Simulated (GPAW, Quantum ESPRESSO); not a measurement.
# Y L₃-edge XANES of YTe (Fm-3m), part 2 of 2

What does one-electron theory with a core hole give for the Y L₃ edge of YTe (Fm-3m)?

GPAW 26.7.0; X-ray absorption from dipole matrix elements to empty bands, plane-wave PAW LDA.

So far. Step 2 (Ground state of the crystal): The mesh shows no gap, so the system is treated as a metal and the core electron is put at the Fermi level (neutral cell). Step 3 (Spectrum without a core hole, Y atom 2): Main maxima below 30 eV (height): 2.0 eV (3.25), 6.4 eV (1.16), 10.2 eV (0.72), 13.4 eV (0.79) and 23.6 eV (0.81). At an L edge the dipole rule selects empty d (and weakly s) states on the absorber, and the strong line at the onset measures the empty part of its d band.

The database entry behind the starting cell differs from later determinations by our own check (0.1 to 0.3 % short, probably kX units), so it need not match the best structure at ambient conditions.

### 5. Spectrum with XCH, Y atom 2

The holes are 6.1 Å apart. In GPAW the data set carries the hole's charge, so charge=0 means a charged cell and charge=-1 a neutral one. The excited electron is kept in the cell, where it fills the lowest empty states and screens the hole. After the field has converged, empty bands are computed with the density fixed and the dipole matrix elements are summed.

File xas.py:

```python
import numpy as np
from ase import Atoms
from ase.parallel import parprint, paropen
from gpaw import GPAW, PW, FermiDirac, Mixer, MixerDif, setup_paths
from gpaw.test import gen
setup_paths.insert(0, '.')
gen('Y', name='fch2p', xcname='LDA', corehole=(2, 1, 1), write_xml=True)
from gpaw.mpi import world
world.barrier()

atoms = Atoms('Te4Y4',
    cell=[[0, -6.08, 0],
     [-6.08, 0, 0],
     [0, 0, -6.08]],
    scaled_positions=[[0, 0, 0],
     [0.5, 0, 0.5],
     [0, 0.5, 0.5],
     [0.5, 0.5, 0],
     [0.5, 0.5, 0.5],
     [0, 0.5, 0],
     [0.5, 0, 0],
     [0, 0, 0.5]],
    pbc=True)
atoms.calc = calc = GPAW(legacy_gpaw=True, mode=PW(500), xc='LDA', setups={4: 'fch2p'},
    kpts={'size': (4, 4, 4), 'gamma': True}, occupations=FermiDirac(0.1),
    charge=-1, mixer=Mixer(0.1, 5, 50), maxiter=150,
    convergence={'density': 0.0001}, txt='scf.txt')
energy = atoms.get_potential_energy() + calc.get_reference_energy()
ef = calc.get_fermi_level()
out = dict(energy=energy, fermi=ef, forces=atoms.get_forces().tolist())
parprint(f'all-electron energy {energy:.4f} eV, Fermi level {ef:.4f} eV')
ev = np.array([[calc.get_eigenvalues(k, s) for k in range(len(calc.get_ibz_k_points()))] for s in range(calc.get_number_of_spins())])
out['homo'], out['lumo'], out['counts'] = ev[ev < ef].max(), ev[ev > ef].min(), sorted(set((ev < ef).sum((0, 2)).tolist()))
out['filled'] = (ev[:, 0] < ef).sum(1).tolist()

from ase.units import Ha
from gpaw.xas import dipole_matrix_elements
nb = int(calc.get_number_of_electrons() / 2) + 156
top, nb = nb, nb + 8 + nb // 12
nscf = calc.fixed_density(kpts={'size': (5, 5, 5), 'gamma': True}, nbands=nb,
    convergence={'bands': top, 'eigenstates': 1e-5}, maxiter=60, txt='nscf.txt')
cell = atoms.cell.array
ops = [cell.T @ U.T @ np.linalg.inv(cell.T) for U in nscf.wfs.kd.symmetry.op_scc]
E = np.arange(-6, 34, 0.1)
fwhm = np.interp(E, [4, 25], [1.5, 3.5])
Y, X, zero, highest = 0, 0, 1e9, 1e9
for spin in range(nscf.get_number_of_spins()):
    wfs = nscf.wfs
    A = dipole_matrix_elements(wfs.setups[4])
    eps = np.zeros((wfs.kd.nibzkpts, nb))
    d = np.zeros((3, A.shape[1], wfs.kd.nibzkpts, nb), complex)
    for kpt in wfs.kpt_u:
        if kpt.s == spin and 4 in kpt.P_ani:
            eps[kpt.k] = kpt.eps_n * Ha
            d[:, :, kpt.k] = (kpt.weight * wfs.nspins / 2) ** 0.5 * np.inner(A, kpt.P_ani[4])
    world.sum(eps)
    world.sum(d)
    T = np.einsum('amkn,bmkn->abkn', d, d.conj()).real
    T = sum(np.einsum('ai,ijkn,bj->abkn', R, T, R) for R in ops) / len(ops)
    empty = eps > ef
    zero, highest = min(zero, eps[empty].min()), min(highest, eps[:, top - 1].min())
    lines = [(eps, T, empty)] if spin == 0 else lines + [(eps, T, empty)]
for eps, T, empty in lines:
    f = np.einsum('aakn->akn', T).reshape(3, -1)
    x = eps.ravel() - zero
    w = np.interp(x, E, fwhm) / 2.35482
    g = np.exp(-0.5 * ((E[:, None] - x) / w) ** 2) / (w * (2 * np.pi) ** 0.5)
    Y = Y + (f * empty.ravel()) @ g.T
    X = X + (f * ~empty.ravel()) @ g.T
out.update(E=E.round(2).tolist(), xas=Y.tolist(), xes=X.tolist(), zero=zero, valid=highest - zero, nk=len(eps), nb=nb)
for i in range(0, len(E), 10):
    parprint(f'{E[i]:7.2f}', *(f'{v:10.3e}' for v in Y[:, i]))
import json
with paropen('out.json', 'w') as f:
    json.dump(out, f)
```

On the command line:

```bash
OMP_NUM_THREADS=1 mpirun -n 4 gpaw python xas.py
```

Numbers of over 12 decimals in the logs are rounded to 6 here.

What it wrote:

```text
Input parameters:
  charge: -1
  convergence: {density: 0.0001}
  kpts: {gamma: True,
         size: (4, 4, 4)}
  maxiter: 150
  mixer: {backend: pulay,
          beta: 0.1,
          method: separate,
          nmaxold: 5,
          weight: 50}
  mode: {ecut: 500.0,
         name: pw}
  occupations: {fixmagmom: False,
                name: fermi-dirac,
                width: 0.1}
  setups: {4: fch2p}

Initialize ...

[... PAW data sets ...]

Reference energy: -1104396.242099  # eV

Spin-paired calculation

[... convergence settings ...]
Symmetries present (total): 48
  [... symmetry matrices ...]

64 k-points: 4 x 4 x 4 Monkhorst-Pack grid + [1/8,1/8,1/8]
10 k-points in the irreducible part of the Brillouin zone
       k-points in crystal coordinates                weights
   0:     0.00000000    0.00000000    0.00000000          1/64
   1:     0.25000000    0.00000000    0.00000000          6/64
   2:     0.25000000    0.25000000    0.00000000         12/64
   3:     0.25000000    0.25000000    0.25000000          8/64
   4:     0.50000000    0.00000000    0.00000000          3/64
   5:     0.50000000    0.25000000    0.00000000         12/64
   6:     0.50000000    0.25000000    0.25000000         12/64
   7:     0.50000000    0.50000000    0.00000000          3/64
   8:     0.50000000    0.50000000    0.25000000          6/64
   9:     0.50000000    0.50000000    0.50000000          1/64

Wave functions: Plane wave expansion
  Cutoff energy: 500.000 eV
  Number of coefficients (min, max): 5692, 5832
  Pulay-stress correction: 0.000000 eV/Ang^3 (de/decut=0.000000)
  Using FFTW library
  Wavefunction extrapolation:
    Improved wavefunction reuse through dual PAW basis

Occupation numbers: Fermi-Dirac:
  width: 0.1000  # eV

Eigensolver
   Davidson(niter=2)

Densities:
  Coarse grid: 32*32*32 grid
  Fine grid: 64*64*64 grid
  Total Charge: 0.000000

Density mixing:
  Method: separate
  Backend: pulay
  Linear mixing parameter: 0.1
  old densities: 5
  Width of damping distribution: 1.1
  Damping of long wavelength oscillations: 50

[... Hamiltonian set-up ...]
Number of atoms: 8
Number of atomic orbitals: 68
Number of bands in calculation: 46
Number of valence electrons: 69
Bands to converge: occupied

... initialized

Initializing position-dependent things.

Density initialized from atomic densities
Creating initial wave functions:
  46 bands from LCAO basis set

         Y      Te
       Te     Y

         Te     Y
       Y      Te

Atomic positions and initial magnetic moments

Positions:
   0 Te     0.000000    0.000000    0.000000    ( 0.0000,  0.0000,  0.0000)
   1 Te     0.000000   -3.040000   -3.040000    ( 0.0000,  0.0000,  0.0000)
   2 Te    -3.040000    0.000000   -3.040000    ( 0.0000,  0.0000,  0.0000)
   3 Te    -3.040000   -3.040000    0.000000    ( 0.0000,  0.0000,  0.0000)
   4 Y     -3.040000   -3.040000   -3.040000    ( 0.0000,  0.0000,  0.0000)
   5 Y     -3.040000    0.000000    0.000000    ( 0.0000,  0.0000,  0.0000)
   6 Y      0.000000   -3.040000    0.000000    ( 0.0000,  0.0000,  0.0000)
   7 Y      0.000000    0.000000   -3.040000    ( 0.0000,  0.0000,  0.0000)

Unit cell:
           periodic     x           y           z      points  spacing
  1. axis:    yes    0.000000   -6.080000    0.000000    32     0.1900
  2. axis:    yes   -6.080000    0.000000    0.000000    32     0.1900
  3. axis:    yes    0.000000    0.000000   -6.080000    32     0.1900

  Lengths:   6.080000   6.080000   6.080000
  Angles:   90.000000  90.000000  90.000000

Effective grid spacing dv^(1/3) = 0.1900

iter:   1   -65.951709
iter:   2   -57.583837   -0.54  -0.97
iter:   3   -57.472718   -1.32  -1.35
iter:   4   -57.348976   -2.21  -1.50
iter:   5   -57.424852   -1.35  -1.52
iter:   6   -57.423265   -2.48  -1.83
iter:   7   -57.277395   -2.27  -1.81
iter:   8   -57.265093   -3.22  -2.38
iter:   9   -57.269336c  -3.49  -2.60
iter:  10   -57.265153c  -3.58  -2.67
iter:  11   -57.264985c  -4.12  -3.36
iter:  12   -57.265178c  -4.26  -3.53
iter:  13   -57.265252c  -4.38  -3.58
iter:  14   -57.265298c  -4.46  -3.82
iter:  15   -57.265345c  -4.65  -4.05c
iter:  16   -57.265320c  -4.73  -4.01c
iter:  17   -57.265376c  -4.85  -4.22c
iter:  18   -57.265408c  -4.96  -4.49c
iter:  19   -57.265425c  -5.10  -4.69c
iter:  20   -57.265438c  -5.17  -4.72c
iter:  21   -57.265454c  -5.35  -4.79c
[...]
iter:  39   -57.265479c  -7.27  -5.62c
iter:  40   -57.265480c  -7.38  -5.84c
iter:  41   -57.265479c  -7.38  -5.85c
iter:  42   -57.265478c  -7.45c -5.90c

Converged after 42 iterations.

Dipole moment: (-0.000000, -0.000000, -0.000000) |e|*Ang

Energy contributions relative to reference atoms: (reference = -1104396.242099)

Kinetic:        +51.587330
Potential:      -47.865887
External:        +0.000000
XC:             -60.741885
Entropy (-ST):   -0.174377
Local:           -0.157848
SIC:             +0.000000
--------------------------
Free energy:    -57.352667
Extrapolated:   -57.265478

Showing only first 2 kpts
 Kpt  Band  Eigenvalues  Occupancy
  0    32      6.49652    2.00000
  0    33      6.49652    2.00000
  0    34      6.49652    2.00000
  0    35      8.03600    1.97916

  1    32      6.65998    2.00000
  1    33      7.50370    1.99990
  1    34      7.50370    1.99990
[...]
Fermi level: 8.49134

No gap
No difference between direct/indirect transitions

Forces in eV/Ang:
  0 Te   -0.00000   -0.00000   -0.00000
  1 Te    0.00000    0.00000   -0.00000
  2 Te    0.00000    0.00000    0.00000
  3 Te   -0.00000   -0.00000    0.00000
  4 Y     0.00000    0.00000    0.00000
  5 Y     0.00000    0.00000    0.00000
  6 Y     0.00000    0.00000    0.00000
  7 Y     0.00000    0.00000    0.00000
Scalar-relativistic atomic LDA calculation for Y (Yttrium, Z=39)
Core hole in 2p state (2p occupation: 5.0)
750 radial gridpoints.
|------------------------------------------------|
|------------------------------------------------|
[... the atom generator's iteration count ...]

Energy contributions:
-------------------------
Kinetic:    +3390.169410
XC:          -101.586326
Potential:  -6591.707672
-------------------------
Total:      -3303.124588

state      eigenvalue         ekin         rmax
-----------------------------------------------
1s^2.0 :  -624.020649   785.933785        0.025
2s^2.0 :   -88.104979   159.718374        0.140
2p^5.0 :   -79.278025   154.656858        0.112
3s^2.0 :   -14.821145    41.563665        0.416
3p^6.0 :   -11.851076    38.628153        0.408
3d^10.0:    -6.902769    34.281661        0.347
4s^2.0 :    -2.317952     8.978980        1.088
4p^6.0 :    -1.537864     7.230238        1.182
4d^1.0 :    -0.465087     3.600285        1.531
5s^2.0 :    -0.408502     1.464135        2.930
5p^0.0 :    -0.262947     1.007025        3.543
-----------------------------------------------
(units: Bohr and Hartree)

Generating PAW setup
Kinetic energy of the core from tauc = 3378.447297
Cutoffs:
rc(s)=2.510
rc(p)=2.490
rc(d)=2.430
rc(vbar)=2.450
rc(comp)=2.410
rc(nct)=2.510

Kinetic energy of the core states: 3322.301470
Charge: 1.0
Core electrons: 27.0
Valence electrons: 11.0
Pseudo-core charge: 0.001449
Shape function alpha=1.722
Pseudo-electron charge 6.524097
state    eigenvalue         norm
--------------------------------
4s(2) :    -2.317952     0.579399
5s(2) :    -0.408502     0.963008
4p(6) :    -1.537864     0.451215
5p(0) :    -0.262947     0.957472
4d(1) :    -0.465087     0.730544
*d    :     0.534913
--------------------------------

Diagonalizing with gridspacing h=0.050

state   all-electron     PAW
-------------------------------
4s:      -2.317952    -2.318410
4p:      -1.537864    -1.538528
4d:      -0.465087    -0.465594
*f:                   -0.036509
-------------------------------
all-electron energy -1104453.5076 eV, Fermi level 8.4913 eV
[...]
31.00  1.092e-05  1.092e-05  1.092e-05
  32.00  1.147e-05  1.147e-05  1.147e-05
  33.00  1.157e-05  1.157e-05  1.157e-05
```

The Y L₃ spectrum, Y atom 2, excited-electron core hole (neutral cell) (energy from the lowest empty level; intensity scaled to a mean of 1 over the first 20 eV):

```csv
E (eV),intensity
-2.0,0.01
-0.5,1.25
1.0,3.86
2.5,1.89
4.0,0.71
5.5,0.75
7.0,0.86
8.5,0.62
10.0,0.66
11.5,0.63
13.0,0.76
14.5,0.65
16.0,0.57
17.5,0.52
19.0,0.49
20.5,0.60
22.0,0.77
23.5,0.80
25.0,0.65
26.5,0.50
28.0,0.46
29.5,0.50
31.0,0.56
```

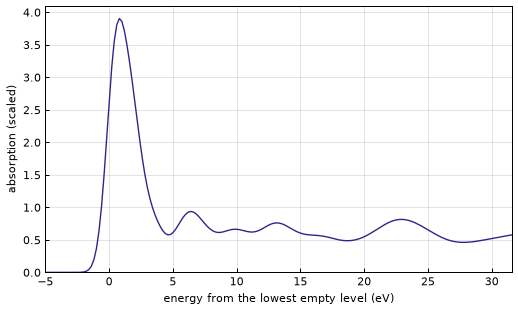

The Y L₃ edge, Y atom 2, excited-electron core hole (neutral cell): main maxima at 0.8, 6.4 and 23.0 eV.

Main maxima below 30 eV (height): 0.8 eV (3.90), 6.4 eV (0.94), 13.2 eV (0.76) and 23.0 eV (0.81). 

### 6. With and without the hole

Both curves are counted from their own zero, so only the shift of weight within the empty states shows.

```csv
E (eV),no hole,XCH
-2.0,0.00,0.01
-1.0,0.06,0.36
0.0,0.68,2.63
1.0,2.19,3.86
2.0,3.25,2.65
3.0,2.16,1.30
4.0,0.89,0.71
5.0,0.71,0.61
6.0,1.08,0.89
7.0,1.08,0.86
8.0,0.76,0.65
9.0,0.66,0.63
10.0,0.72,0.66
11.0,0.67,0.62
12.0,0.67,0.67
13.0,0.77,0.76
14.0,0.77,0.70
15.0,0.66,0.60
16.0,0.61,0.57
17.0,0.58,0.55
18.0,0.52,0.50
19.0,0.49,0.49
20.0,0.52,0.55
21.0,0.61,0.66
22.0,0.72,0.77
23.0,0.79,0.81
24.0,0.80,0.76
25.0,0.72,0.65
26.0,0.62,0.54
27.0,0.53,0.48
28.0,0.48,0.46
29.0,0.48,0.48
30.0,0.50,0.52
31.0,0.53,0.56
```

With each curve scaled to its own mean, the area from −2 to 6 eV with the hole is 12.5 against 10.5, and the centre of weight from −1 to 20 eV moves by -0.9 eV: the hole pulls the absorber's empty states down.

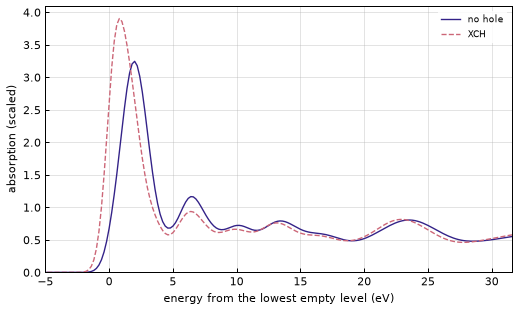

The Y L₃ edge with and without the core hole, each from its own zero; the highest intensity below 24 eV lies at 0.8 eV with the hole.

### 7. Runs not followed above

These runs aren't followed: redraws of a spectrum that repeat one shown, runs with a planted fault or a state judged unsound, or a program's part that gave no sound spectrum.

| program | step | status | elapsed |
| --- | --- | --- | --- |
| Quantum ESPRESSO | ground state | converged | 6.5 s |
| Quantum ESPRESSO | no core hole | converged | 70 s |
| Quantum ESPRESSO | no core hole, redrawn | converged | 7.7 s |
| Quantum ESPRESSO | supercell ground state | converged | 30 s |
| Quantum ESPRESSO | core-hole potential | converged | 0.89 s |
| Quantum ESPRESSO | supercell with XCH | converged | 38 s |
| Quantum ESPRESSO | spectrum with XCH | converged | 1.8 min |
| Quantum ESPRESSO | spectrum with XCH, redrawn | converged | 2 s |
| Quantum ESPRESSO | supercell with XCH | converged | 38 s |
| Quantum ESPRESSO | edge energy | converged | 0 s |

### 8. What came out

* absorber and edge: Y L₃, atom 2 of the ground-state input (counted from 1)
* surroundings: 6 Te at 3.04 Å (octahedral, site symmetry m-3m)
* highest intensity below 24 eV: 0.8 eV above the zero, height 3.90

The Y L₃ edge of atom 2, with 6 Te at 3.04 Å (octahedral, site symmetry m-3m), has its highest intensity of the first 24 eV at 0.8 eV above the zero, 3.9 times the mean level of the first 20 eV (Gaussian full width 1.5 eV up to 4 eV, rising linearly to 3.5 eV at 25 eV). With each curve scaled to its own mean, the area from −2 to 6 eV with the hole is 12.5 against 10.5, and the centre of weight from −1 to 20 eV moves by -0.9 eV: the hole pulls the absorber's empty states down. The same cell was also set up in Quantum ESPRESSO; that part failed, was judged unsound or used a data set known to give false states; its runs are listed without their results. 1 further run of this session is left out of this account as redundant. Only the L₃ part is meant: spin–orbit coupling of the core level isn't computed and the L₂ copy isn't added. The primitive cell holds an odd number of electrons, so a spin-paired run has to come out metallic; that is right for a metal, but some such compounds are magnetic or distorted insulators. The holes are only 6.1 Å apart, so the shape is probably not converged with cell size; no larger cell was run here. Lifetime broadening is put in by hand, and intensities beyond about 20 eV depend on it and on the partial waves. The structure is a published determination, not relaxed.

[Banner, clock and machine lines of the logs are left out without a mark of their own.]

[Logs are printed without paths, hosts, clocks, repeated set-up lines and the standing remarks that a program may print on its own settings, such as how far it seeks lower states.]

[Hosts, paths, dates, database ids (printed as entryN), source tags and the programs' standing remarks are cut or masked in the printed files.]

[Lists of maxima count a maximum above −3 eV only where it reaches 4 % of the highest in the window and stands out from its surroundings by 2 % of it (1.5 % where it reaches 55 %); shoulders and weaker maxima are passed over, and of the rest the first, up to two pre-edge ones and the few strongest are named.]

[This study's Quantum ESPRESSO runs used version 7.5.]
